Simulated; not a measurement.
# Ti2O: a response run at many settings

The task, for Ti2O: test how the response depends on the settings, sound and unsound.

Program: an electronic-structure code. Level of theory: DFT PBEsol, scalar-relativistic, plane waves, PAW. These are calculated values, not measurements.

4 further runs of the same task are left out: 1 that didn't finish, 3 set aside as unsound or not needed.

### 1 Starting point

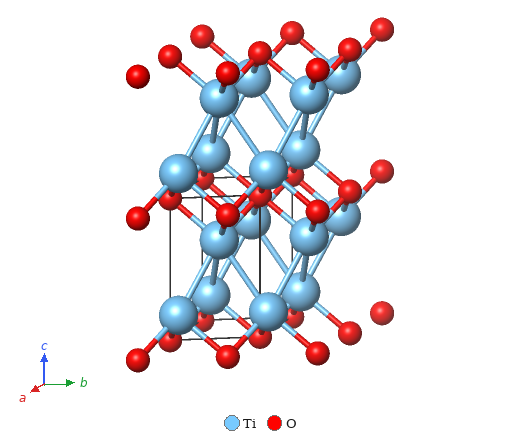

Start, viewed slightly off an axis; titanium blue, oxygen red. 2×2×2 cells are drawn. Atoms on the faces are drawn again on the opposite ones.

Structure file:

```
Ti O
1.0
     2.95332    0.00000    0.00000
    -1.47666    2.55765    0.00000
     0.00000    0.00000    4.72922
Ti O
2 1
Cartesian
  1.4767 0.8525 1.2395
  0.0000 1.7051 3.4897
  0.0000 0.0000 0.0000
```

This cell was relaxed beforehand with the same method: volume 11.91 Å³/atom, gap on the mesh none (metal).

### 2 The reference run: elastic constants

File input.yaml:

```yaml
crystal:
  lattice:
    - [2.9533177977, 0.0, 0.0]
    - [-1.4766588989, 2.5576482382, 0.0]
    - [0.0, 0.0, 4.7292180359]
  atoms:
    - { symbol: Ti, position: [0.6666666667, 0.3333333333, 0.2620928277] }
    - { symbol: Ti, position: [0.3333333333, 0.6666666667, 0.7379071723] }
    - { symbol: O, position: [0.0, 0.0, 0.0] }
basis:
  ecutwfc: 420
kpoints:
  mp_grid: { grid: [18, 18, 10] }
hamiltonian:
  xc: pbesol
scf:
  occupations: { method: fermi_dirac, width: 0.15 }
output:
  forces: true
  stress: true
  eigenvalues: true
elastic:
  mode: relaxed_ion
  stencil: two_point
```

Command:

```bash
$ dft run input.yaml --threads 1 --pin off --max-ram 3072MiB --backend cpu --events-out ev --progress --plain --runs-dir out
```

Log:

```text
Warning: RAYON_NUM_THREADS=1 ignored (pool sized by the plan → 1); use --threads N
band count auto-derived: 21 (N_el = 30.0; filled up to band 15; 19 by the electrons, moments and atoms)
Engine: dft, x86_64-unknown-linux-gnu
Pseudopotentials: kind: paw
Pseudopotential: Ti, paw, valence charge 12, recommended cutoff 420 eV (normal), Ti.paw
Pseudopotential: O, paw, valence charge 6, recommended cutoff 420 eV (normal), O.paw
Functional definition: PBEsol
  exchange = pbesol_x
  correlation = pbesol_c
Crystal: 3 atoms, lattice volume = 35.722 Å³
Basis set: ecut = 420 eV, 687 PW (Γ), exchange–correlation on 40×40×64 points (8 copies of the dense FFT grid, shifted against one another)
Bands: 21, of which v1, the nominal top of the filled ones, is band 15 counted from 1 (14 counted from 0)
Symmetry: 12 space group operations
Space group: P-3m1 (ITA 164), of the structure as read, at distance tolerance 3.3e-5 Å
k-points: 330 of 3240
Non-local potential: Ti, projectors of the file, l = 0: 3, l = 1: 2, l = 2: 3, l = 3: 1
Non-local potential: O, projectors of the file, l = 0: 2, l = 1: 2, l = 2: 1
PAW form: soft (Blöchl's): semilocal exchange-correlation on the pseudo side does not see the compensation charge
PAW frozen core: Ti, regenerated for the run's functional, and the local potential with it (the file was generated under x = pbe(κ = 0.804, μ = 0.2195149727645171), c = pbe(β = 0.06672455060314922))
PAW frozen core: O, regenerated for the run's functional, and the local potential with it (the file was generated under x = pbe(κ = 0.804, μ = 0.2195149727645171), c = pbe(β = 0.06672455060314922))
PAW one-centre angular grid: Ti, 590 points (default); XC on 64 Gauss nodes
PAW one-centre angular grid: O, 110 points (default); XC on 64 Gauss nodes
Initial density: superposition of atomic densities (neutral atoms: chi_scale 0, normalization atom), corrected by the library's trained network
Initial wavefunctions: pseudopotential atomic-orbital guess
Functional: x = pbesol(κ = 0.804, μ = 0.12345679012345678), c = pbesol(β = 0.046)
SCF iter   1: F=—  HF=-5511.878819 eV  |F-HF|=—  |Δ(HF+E_count)|=         —  Δρ=1.33e-2  dr2=5.11e-2  ethr=1.77e-3  ⟨swp⟩=4.3  Hψ=27662  notcnv=0
preconditioner: auto → none  [metal: Δε(μ)=0.009 eV  Ē_g=8.616 eV  σ=0.150 eV  W_gap=0.01  n_scr=8 (ndim 8)  ℏωp=23.2 eV  f_vac=0.000  D(μ)=1.22/eV (n_scr^D=8)  sad-step TF]
SCF iter   2: F=—  HF=-5511.869217 eV  |F-HF|=—  |Δ(HF+E_count)|=   9.60e-3  Δρ=6.24e-3  dr2=1.50e-2  ethr=1.70e-4  ⟨swp⟩=1.0  Hψ=9572  notcnv=0
SCF iter   3: F=—  HF=-5511.866185 eV  |F-HF|=—  |Δ(HF+E_count)|=   3.03e-3  Δρ=9.85e-4  dr2=4.91e-4  ethr=5.01e-5  ⟨swp⟩=2.0  Hψ=8861  notcnv=0
SCF iter   4: F=—  HF=-5511.866076 eV  |F-HF|=—  |Δ(HF+E_count)|=   1.09e-4  Δρ=3.95e-4  dr2=6.72e-5  ethr=1.64e-6  ⟨swp⟩=2.0  Hψ=10870  notcnv=0
SCF iter   5: F=—  HF=-5511.866035 eV  |F-HF|=—  |Δ(HF+E_count)|=   4.16e-5  Δρ=1.18e-4  dr2=3.87e-6  ethr=2.24e-7  ⟨swp⟩=2.2  Hψ=9961  notcnv=0
SCF iter   6: F=—  HF=-5511.866034 eV  |F-HF|=—  |Δ(HF+E_count)|=   7.78e-7  Δρ=2.96e-5  dr2=1.81e-7  ethr=1.29e-8  ⟨swp⟩=2.7  Hψ=11508  notcnv=0
SCF iter   7: F=—  HF=-5511.866034 eV  |F-HF|=—  |Δ(HF+E_count)|=   7.21e-7  Δρ=4.44e-6  dr2=3.90e-9  ethr=6.04e-10  ⟨swp⟩=2.3  Hψ=9288  notcnv=0
SCF iter   8: F=—  HF=-5511.866034 eV  |F-HF|=—  |Δ(HF+E_count)|=   2.63e-9  Δρ=3.61e-7  dr2=2.13e-11  ethr=1.30e-11  ⟨swp⟩=2.6  Hψ=11342  notcnv=0
SCF iter   9: F=-5511.866034 eV  HF=-5511.866034 eV  |F-HF|=9.09e-13  |Δ(HF+E_count)|=  1.27e-11  Δρ=2.08e-8  dr2=6.03e-14  ethr=1.00e-12  ⟨swp⟩=3.3  Hψ=27026  notcnv=0
SCF 1 converged in 9 iterations: F = -5511.866034 eV  dr2 = 6.03e-14
Crystal: 3 atoms, lattice volume = 35.651 Å³
Symmetry: 4 space group operations
k-points: 866 of 3240
Initial density: handed on by an earlier stage of this run
Initial wavefunctions: pseudopotential atomic-orbital guess (no wavefunctions were taken with the density)
iter 1 solved again at ethr=1.62e-5 eV; its pass at ethr=3.10e-3 eV (dr2=4.86e-3 eV) is discarded
SCF iter   1: F=—  HF=-5511.867761 eV  |F-HF|=—  |Δ(HF+E_count)|=         —  Δρ=4.87e-3  dr2=4.84e-3  ethr=1.62e-5  ⟨swp⟩=1.2  Hψ=98301  notcnv=0
preconditioner: auto → none  [metal: Δε(μ)=0.004 eV  Ē_g=8.691 eV  σ=0.150 eV  W_gap=0.01  n_scr=8 (ndim 8)  ℏωp=23.3 eV  f_vac=0.000  D(μ)=1.25/eV (n_scr^D=8)]
SCF iter   2: F=—  HF=-5511.865978 eV  |F-HF|=—  |Δ(HF+E_count)|=   1.78e-3  Δρ=1.05e-3  dr2=2.88e-4  ethr=1.61e-5  ⟨swp⟩=2.6  Hψ=33965  notcnv=0
SCF iter   3: F=—  HF=-5511.865914 eV  |F-HF|=—  |Δ(HF+E_count)|=   6.31e-5  Δρ=4.87e-4  dr2=4.02e-5  ethr=9.59e-7  ⟨swp⟩=2.9  Hψ=32346  notcnv=0
SCF iter   4: F=—  HF=-5511.865885 eV  |F-HF|=—  |Δ(HF+E_count)|=   2.95e-5  Δρ=1.74e-4  dr2=5.77e-6  ethr=1.34e-7  ⟨swp⟩=2.8  Hψ=30490  notcnv=0
SCF iter   5: F=—  HF=-5511.865883 eV  |F-HF|=—  |Δ(HF+E_count)|=   1.91e-6  Δρ=3.64e-5  dr2=1.87e-7  ethr=1.92e-8  ⟨swp⟩=2.4  Hψ=25555  notcnv=0
SCF iter   6: F=—  HF=-5511.865883 eV  |F-HF|=—  |Δ(HF+E_count)|=   1.37e-7  Δρ=5.02e-6  dr2=4.65e-9  ethr=6.22e-10  ⟨swp⟩=2.6  Hψ=28007  notcnv=0
SCF iter   7: F=—  HF=-5511.865883 eV  |F-HF|=—  |Δ(HF+E_count)|=   3.13e-9  Δρ=8.58e-7  dr2=1.52e-10  ethr=1.55e-11  ⟨swp⟩=2.4  Hψ=25960  notcnv=0
SCF iter   8: F=—  HF=-5511.865883 eV  |F-HF|=—  |Δ(HF+E_count)|=  1.91e-11  Δρ=1.14e-7  dr2=2.14e-12  ethr=5.07e-13 (applied; sched 1.00e-12)  ⟨swp⟩=2.0  Hψ=22262  notcnv=0
SCF iter   9: F=-5511.865883 eV  HF=-5511.865883 eV  |F-HF|=1.82e-12  |Δ(HF+E_count)|=  1.82e-12  Δρ=1.84e-8  dr2=6.90e-14  ethr=1.00e-12  ⟨swp⟩=4.0  Hψ=56966  notcnv=0
SCF 2 converged in 9 iterations: F = -5511.865883 eV  dr2 = 6.90e-14
relax step   1: F+E_penalty+E_count = -5511.86588316 eV  Δ(F+E_penalty+E_count) = +0.000e0 eV  max|allowed force component| = 1.236e-2 eV/Å  Δτ_max = 0.0000 Å  (9 SCF iters, accepted)
[... from here on, the SCF cycles and remarks between the steps are left out ...]
relax step   2: F+E_penalty+E_count = -5511.86589224 eV  Δ(F+E_penalty+E_count) = -9.078e-6 eV  max|allowed force component| = 3.771e-3 eV/Å  Δτ_max = 0.0006 Å  (7 SCF iters, accepted)
relax step   3: F+E_penalty+E_count = -5511.86589340 eV  Δ(F+E_penalty+E_count) = -1.160e-6 eV  max|allowed force component| = 6.325e-4 eV/Å  Δτ_max = 0.0003 Å  (7 SCF iters, accepted)
relax step   4: F+E_penalty+E_count = -5511.86589348 eV  Δ(F+E_penalty+E_count) = -8.120e-8 eV  max|allowed force component| = 2.033e-4 eV/Å  Δτ_max = 0.0001 Å  (10 SCF iters, accepted)
relax step   5: F+E_penalty+E_count = -5511.86589349 eV  Δ(F+E_penalty+E_count) = -9.318e-9 eV  max|allowed force component| = 4.383e-6 eV/Å  Δτ_max = 0.0000 Å  (10 SCF iters, accepted)
relax step   1: F+E_penalty+E_count = -5511.86587492 eV  Δ(F+E_penalty+E_count) = +0.000e0 eV  max|allowed force component| = 1.219e-2 eV/Å  Δτ_max = 0.0000 Å  (9 SCF iters, accepted)
relax step   2: F+E_penalty+E_count = -5511.86588513 eV  Δ(F+E_penalty+E_count) = -1.021e-5 eV  max|allowed force component| = 2.065e-4 eV/Å  Δτ_max = 0.0009 Å  (8 SCF iters, accepted)
relax step   3: F+E_penalty+E_count = -5511.86588513 eV  Δ(F+E_penalty+E_count) = -3.817e-9 eV  max|allowed force component| = 2.067e-7 eV/Å  Δτ_max = 0.0000 Å  (10 SCF iters, accepted)
relax step   1: F+E_penalty+E_count = -5511.86587505 eV  Δ(F+E_penalty+E_count) = +0.000e0 eV  max|allowed force component| = 6.881e-3 eV/Å  Δτ_max = 0.0000 Å  (9 SCF iters, accepted)
relax step   2: F+E_penalty+E_count = -5511.86587776 eV  Δ(F+E_penalty+E_count) = -2.717e-6 eV  max|allowed force component| = 2.082e-3 eV/Å  Δτ_max = 0.0003 Å  (7 SCF iters, accepted)
relax step   3: F+E_penalty+E_count = -5511.86587804 eV  Δ(F+E_penalty+E_count) = -2.739e-7 eV  max|allowed force component| = 8.648e-7 eV/Å  Δτ_max = 0.0001 Å  (7 SCF iters, accepted)
relax step   1: F+E_penalty+E_count = -5511.86587558 eV  Δ(F+E_penalty+E_count) = +0.000e0 eV  max|allowed force component| = 6.663e-3 eV/Å  Δτ_max = 0.0000 Å  (9 SCF iters, accepted)
relax step   2: F+E_penalty+E_count = -5511.86587845 eV  Δ(F+E_penalty+E_count) = -2.868e-6 eV  max|allowed force component| = 1.485e-4 eV/Å  Δτ_max = 0.0004 Å  (7 SCF iters, accepted)
relax step   3: F+E_penalty+E_count = -5511.86587845 eV  Δ(F+E_penalty+E_count) = -1.428e-9 eV  max|allowed force component| = 1.880e-8 eV/Å  Δτ_max = 0.0000 Å  (10 SCF iters, accepted)
relax step   1: F+E_penalty+E_count = -5511.86598719 eV  Δ(F+E_penalty+E_count) = +0.000e0 eV  max|allowed force component| = 4.940e-3 eV/Å  Δτ_max = 0.0000 Å  (9 SCF iters, accepted)
relax step   2: F+E_penalty+E_count = -5511.86598966 eV  Δ(F+E_penalty+E_count) = -2.463e-6 eV  max|allowed force component| = 3.673e-3 eV/Å  Δτ_max = 0.0003 Å  (7 SCF iters, accepted)
relax step   3: F+E_penalty+E_count = -5511.86599271 eV  Δ(F+E_penalty+E_count) = -3.051e-6 eV  max|allowed force component| = 2.342e-5 eV/Å  Δτ_max = 0.0008 Å  (7 SCF iters, accepted)
relax step   1: F+E_penalty+E_count = -5511.86598726 eV  Δ(F+E_penalty+E_count) = +0.000e0 eV  max|allowed force component| = 4.927e-3 eV/Å  Δτ_max = 0.0000 Å  (9 SCF iters, accepted)
relax step   2: F+E_penalty+E_count = -5511.86599263 eV  Δ(F+E_penalty+E_count) = -5.374e-6 eV  max|allowed force component| = 1.332e-4 eV/Å  Δτ_max = 0.0011 Å  (7 SCF iters, accepted)
relax step   3: F+E_penalty+E_count = -5511.86599263 eV  Δ(F+E_penalty+E_count) = -2.527e-9 eV  max|allowed force component| = 1.313e-4 eV/Å  Δτ_max = 0.0000 Å  (10 SCF iters, accepted)
relax step   4: F+E_penalty+E_count = -5511.86599264 eV  Δ(F+E_penalty+E_count) = -1.080e-9 eV  max|allowed force component| = 1.122e-5 eV/Å  Δτ_max = 0.0000 Å  (10 SCF iters, accepted)
iter 1 solved again at ethr=1.00e-12 eV; its pass at ethr=3.10e-3 eV (dr2=2.38e-10 eV) is discarded
SCF iter   1: F=—  HF=-5511.866019 eV  |F-HF|=—  |Δ(HF+E_count)|=         —  Δρ=1.24e-6  dr2=2.48e-10  ethr=1.00e-12  ⟨swp⟩=2.5  Hψ=102495  notcnv=0
SCF iter   2: F=—  HF=-5511.865993 eV  |F-HF|=—  |Δ(HF+E_count)|=   2.62e-5  Δρ=8.14e-7  dr2=1.75e-10  ethr=8.26e-13 (applied; sched 1.00e-12)  ⟨swp⟩=3.0  Hψ=33673  notcnv=0
SCF iter   3: F=—  HF=-5511.865993 eV  |F-HF|=—  |Δ(HF+E_count)|=  2.64e-11  Δρ=4.74e-7  dr2=4.34e-11  ethr=5.82e-13 (applied; sched 1.00e-12)  ⟨swp⟩=1.6  Hψ=18832  notcnv=0
SCF iter   4: F=—  HF=-5511.865993 eV  |F-HF|=—  |Δ(HF+E_count)|=  2.73e-12  Δρ=3.21e-7  dr2=1.81e-11  ethr=1.45e-13 (applied; sched 1.00e-12)  ⟨swp⟩=1.0  Hψ=18188  notcnv=0
SCF iter   5: F=—  HF=-5511.865993 eV  |F-HF|=—  |Δ(HF+E_count)|=    0.00e0  Δρ=2.28e-7  dr2=8.48e-12  ethr=6.04e-14 (applied; sched 1.00e-12)  ⟨swp⟩=1.0  Hψ=18186  notcnv=0
SCF iter   6: F=—  HF=-5511.865993 eV  |F-HF|=—  |Δ(HF+E_count)|=    0.00e0  Δρ=1.72e-7  dr2=4.86e-12  ethr=2.83e-14 (applied; sched 1.00e-12)  ⟨swp⟩=1.0  Hψ=18187  notcnv=0
SCF iter   7: F=—  HF=-5511.865993 eV  |F-HF|=—  |Δ(HF+E_count)|=  1.82e-12  Δρ=8.47e-8  dr2=1.12e-12  ethr=1.62e-14 (applied; sched 1.00e-12)  ⟨swp⟩=1.4  Hψ=18524  notcnv=0
SCF iter   8: F=—  HF=-5511.865993 eV  |F-HF|=—  |Δ(HF+E_count)|=    0.00e0  Δρ=4.16e-8  dr2=2.77e-13  ethr=3.73e-15 (applied; sched 1.00e-12)  ⟨swp⟩=1.4  Hψ=18529  notcnv=0
iter 9 did not close the SCF: its close was put off for the readings that it lacked (scf_convergence_deferred on its scf_iter line)
SCF iter   9: F=-5511.865993 eV  HF=-5511.865993 eV  |F-HF|=9.09e-13  |Δ(HF+E_count)|=  9.09e-13  Δρ=1.65e-8  dr2=3.97e-14  ethr=9.24e-16 (applied; sched 1.00e-12)  ⟨swp⟩=1.9  Hψ=19035  notcnv=0
iter 10 did not close the SCF: its close was put off for the readings that it lacked (scf_convergence_deferred on its scf_iter line)
SCF iter  10: F=-5511.865993 eV  HF=-5511.865993 eV  |F-HF|=0.00e0  |Δ(HF+E_count)|=  9.09e-13  Δρ=6.66e-10  dr2=5.19e-17  ethr=3.33e-16 (applied; sched 1.00e-12)  ⟨swp⟩=1.9  Hψ=19010  notcnv=0
iter 11 did not close the SCF: its close was put off for the readings that it lacked (scf_convergence_deferred on its scf_iter line)
SCF iter  11: F=-5511.865993 eV  HF=-5511.865993 eV  |F-HF|=0.00e0  |Δ(HF+E_count)|=  1.82e-12  Δρ=2.43e-10  dr2=7.76e-18  ethr=3.33e-16 (applied; sched 1.00e-12)  ⟨swp⟩=1.0  Hψ=18186  notcnv=0
iter 12 did not close the SCF: its close was put off for the readings that it lacked (scf_convergence_deferred on its scf_iter line)
SCF iter  12: F=-5511.865993 eV  HF=-5511.865993 eV  |F-HF|=1.82e-12  |Δ(HF+E_count)|=  1.82e-12  Δρ=9.14e-11  dr2=2.41e-18  ethr=3.33e-16 (applied; sched 1.00e-12)  ⟨swp⟩=1.0  Hψ=18186  notcnv=0
SCF iter  13: F=-5511.865993 eV  HF=-5511.865993 eV  |F-HF|=9.09e-13  |Δ(HF+E_count)|=  1.82e-12  Δρ=1.70e-11  dr2=9.66e-20  ethr=1.00e-12  ⟨swp⟩=1.0  Hψ=39846  notcnv=0
SCF 28 converged in 13 iterations: F = -5511.865993 eV  dr2 = 9.66e-20
SCF converged after 9 iterations
Free energy (F): -5511.866034 eV
Harris-Foulkes:  -5511.866034 eV  (|F-HF|=9.09e-13)
Internal energy: -5511.765573 eV  (E = F + TS)
E sigma→0 (E₀):  -5511.815804 eV
Entropy (-TS):   -0.100462 eV (-33.487 meV/atom)
Fermi energy:    15.525244 eV
--- Per-component energies (eV) ---
  E_band       = -253.795767
  E_kinetic    = 723.934666
  E_local      = -1753.759287  (includes V_loc(G=0)·N_el)
  E_nonlocal   = 65.966807
  E_hartree    = 712.984696
  E_xc         = -268.558023
  E_vxc        = -339.681828  (∫ρ·V_xc dr)
  E_paw        = -2197.211288  (= ΣΔE_a)
  E_vpaw       = -376.228103  (= ΣTr[D̂ρ^β])
  E_aug_tail   = 0.002589  (compensation charges beyond the density's cutoff)
  E_ewald      = -2795.439789
  E_core_change = 0.314057  (= ΣΔE_core)
  E_smearing   = -0.100462  (= −TS)
  E_closure    = 0.000000  (closes the sum)
  Σ components = -5511.866034   (vs F -5511.866034, Δ=0.00e0)
--- Forces (eV/Å), atoms counted from 1 ---
  atom   1  Ti    -0.00000000     0.00000000     0.00000076
  atom   2  Ti     0.00000000    -0.00000000    -0.00000076
  atom   3  O     -0.00000000    -0.00000000     0.00000000
  max |Σ_I F_I| component: 4.63e-18 eV/Å
--- Stress (GPa, compression-positive) ---
        0.000056       0.000000      -0.000000
       -0.000000       0.000056      -0.000000
       -0.000000      -0.000000       0.000367
  P = ⅓ Tr σ = 0.0002 GPa (0.002 kbar)
--- Band table (eV; the first three rows and the last of 330) ---
  k-point 0: bands = ["-41.3914", "-41.2542", "-18.1921", "-17.4999", "-17.4999", "-17.4117", "-17.4117", "-17.3848", "-5.6934", "7.6249", "9.1618", "9.1618", "11.8707", "15.5305", "15.7212", "16.1086", "16.1086", "16.5738", "16.5738", "16.7401", "16.7401"]
  k-point 1: bands = ["-41.3882", "-41.2575", "-18.1735", "-17.4981", "-17.4981", "-17.4135", "-17.4135", "-17.4058", "-5.6873", "7.5834", "9.1554", "9.1554", "11.9888", "15.2883", "15.9667", "16.0634", "16.0634", "16.5259", "16.5259", "16.9166", "16.9166"]
  k-point 2: bands = ["-41.3791", "-41.2668", "-18.1192", "-17.4932", "-17.4932", "-17.4664", "-17.4184", "-17.4184", "-5.6713", "7.4813", "9.1389", "9.1389", "12.3168", "14.9815", "15.9177", "15.9177", "16.2710", "16.6600", "16.6600", "17.1672", "17.1672"]
  k-point 329: bands = ["-41.2379", "-41.2379", "-17.9476", "-17.9476", "-17.8778", "-17.8336", "-17.4922", "-17.4922", "-5.2147", "7.6841", "7.6841", "8.4669", "14.2800", "14.7973", "14.7973", "16.6065", "16.6065", "16.8429", "18.4575", "18.4575", "18.7569"]
--- Elastic constants: 3 strain directions × 2 members + reference (group order 12) ---
  dense FFT box of the reference and of every strained cell: 20×20×32
  strains applied: 11, 33, 23; error gains: componentwise 1.00 (the most a stress slope's error grows in a printed constant), spectral 1.41 (1 for all six strains in a standard setting)
  C = ∂σ_k/∂η_j (tension-positive GPa; Voigt order 11 22 33 23 13 12):
       351.047     90.420    129.525     45.807     -0.000      0.000
        90.420    351.047    129.525    -45.807      0.000      0.000
       129.495    129.495    358.022      0.000     -0.000      0.000
        45.815    -45.815     -0.000    104.300      0.000      0.000
        -0.000      0.000      0.000      0.000    104.300     45.815
        -0.000     -0.000     -0.000      0.000     45.807    130.314
  reference stress σ⁰ (GPa):     -0.000     -0.000     -0.000      0.000      0.000     -0.000
  C* (energy form; C + prestress term) asymmetry max|C*_kj − C*_jk| = 3.093e-2 GPa — a small one proves nothing (zero by symmetry where the batch's group is 432, −43m or m−3m); a large one is finite-difference/SCF noise where every solve meets its electron count
  moduli (Voigt/Reuss/Hill, GPa): K = 195.44/194.71/195.08   G = 115.16/99.51/107.34   E = 272.10   ν = 0.268
  mechanically stable: yes (min eigenvalue of sym C = 69.69 GPa)
  strain η (Voigt 11):  stress-route row diagonal C_11 = 351.05 GPa, energy-path curvature d²(F+E_count+ΔE)/dδ²/Ω₀ = 351.11 GPa
         δ    σ_11 (GPa)             F (eV)   n_scf  n_hpsi   n_pw
    -2.000e-3      -0.7068       -5511.8658935      13  373163    724   relax 5 steps, max|allowed force component| 4.38e-6 eV/Å
     2.000e-3       0.6974       -5511.8658851      13  373308    732   relax 3 steps, max|allowed force component| 2.07e-7 eV/Å
  strain η (Voigt 33):  stress-route row diagonal C_33 = 358.02 GPa, energy-path curvature d²(F+E_count+ΔE)/dδ²/Ω₀ = 357.88 GPa
         δ    σ_33 (GPa)             F (eV)   n_scf  n_hpsi   n_pw
    -2.000e-3      -0.7204       -5511.8658780      13  141750    720   relax 3 steps, max|allowed force component| 8.65e-7 eV/Å
     2.000e-3       0.7117       -5511.8658785      13  141891    732   relax 3 steps, max|allowed force component| 1.88e-8 eV/Å
  strain η (Voigt 23):  stress-route row diagonal C_44 = 104.30 GPa, energy-path curvature d²(F+E_count+ΔE)/dδ²/Ω₀ = 104.28 GPa
         δ    σ_23 (GPa)             F (eV)   n_scf  n_hpsi   n_pw
    -2.000e-3      -0.2077       -5511.8659927      13  374223    726   relax 3 steps, max|allowed force component| 2.34e-5 eV/Å
     2.000e-3       0.2095       -5511.8659926      13  373251    726   relax 4 steps, max|allowed force component| 1.12e-5 eV/Å
```

Wall time 5.9 min (1 thread of Intel Xeon 6975P-C (Granite Rapids), shared host); peak memory 0.92 GiB.

What follows for a polycrystal (Hill averages; density 5.194 g/cm³):

| quantity | value |
| --- | --- |
| bulk modulus B | 195.1 GPa |
| shear modulus G | 107.3 GPa |
| B/G | 1.82 |
| universal anisotropy index | 0.79 |
| sound speeds v_l, v_t | 8069, 4546 m/s |
| Debye temperature Θ | 659 K |

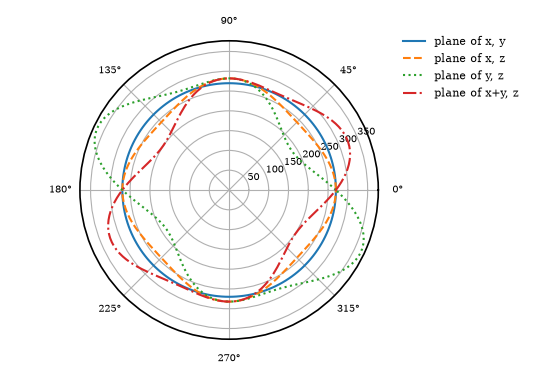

Young's modulus (GPa, as the radius) by direction in planes through the Cartesian axes; the angle runs from the first direction named to the second, and planes that repeat another are left out.

### 3 The same with strain amplitude 0.05

Changes to input.yaml since step 2:

```diff
@@ -24 +24,2 @@
   stencil: two_point
+  amplitude: 0.05
```

Command:

```bash
$ dft run input.yaml --threads 1 --pin off --max-ram 3072MiB --backend cpu --events-out ev --progress --plain --runs-dir out
```

Log, shortened:

```text
[...]
SCF converged after 9 iterations
Free energy (F): -5511.866034 eV
[...]
E sigma→0 (E₀):  -5511.815804 eV
Entropy (-TS):   -0.100462 eV (-33.487 meV/atom)
Fermi energy:    15.525244 eV
[...]
--- Forces (eV/Å), atoms counted from 1 ---
  atom   1  Ti    -0.00000000     0.00000000     0.00000071
  atom   2  Ti     0.00000000    -0.00000000    -0.00000071
  atom   3  O      0.00000000    -0.00000000     0.00000000
[...]
--- Stress (GPa, compression-positive) ---
        0.000055       0.000000      -0.000000
        0.000000       0.000055      -0.000000
       -0.000000      -0.000000       0.000367
  P = ⅓ Tr σ = 0.0002 GPa (0.002 kbar)
--- Band table (eV; the first three rows and the last of 330) ---
[... band rows left out ...]
[...]
--- Elastic constants: 3 strain directions × 2 members + reference (group order 12) ---
[...]
     5.000e-2      14.8736       -5511.7783937      11  345432    752   relax 5 steps, max|allowed force component| 3.33e-7 eV/Å
  strain η (Voigt 33):  stress-route row diagonal C_33 = 360.07 GPa, energy-path curvature d²(F+E_count+ΔE)/dδ²/Ω₀ = 359.06 GPa
         δ    σ_33 (GPa)             F (eV)   n_scf  n_hpsi   n_pw
    -5.000e-2     -20.4302       -5511.7569844       8  109200    687   relax 4 steps, max|allowed force component| 1.66e-7 eV/Å
     5.000e-2      15.5765       -5511.7749763      13  141606    762   relax 5 steps, max|allowed force component| 1.20e-7 eV/Å
  strain η (Voigt 23):  stress-route row diagonal C_44 = 99.91 GPa, energy-path curvature d²(F+E_count+ΔE)/dδ²/Ω₀ = 102.25 GPa
         δ    σ_23 (GPa)             F (eV)   n_scf  n_hpsi   n_pw
    -5.000e-2      -4.3585       -5511.8399459      11  341838    718   relax 6 steps, max|allowed force component| 1.82e-5 eV/Å
     5.000e-2       5.6325       -5511.8351660      10  328710    718   relax 5 steps, max|allowed force component| 1.01e-5 eV/Å
```

It took 8.6 min on 1 thread of Intel Xeon 6975P-C (Granite Rapids), shared host; peak memory 0.92 GiB.

(Continued in part 2 of 2.)
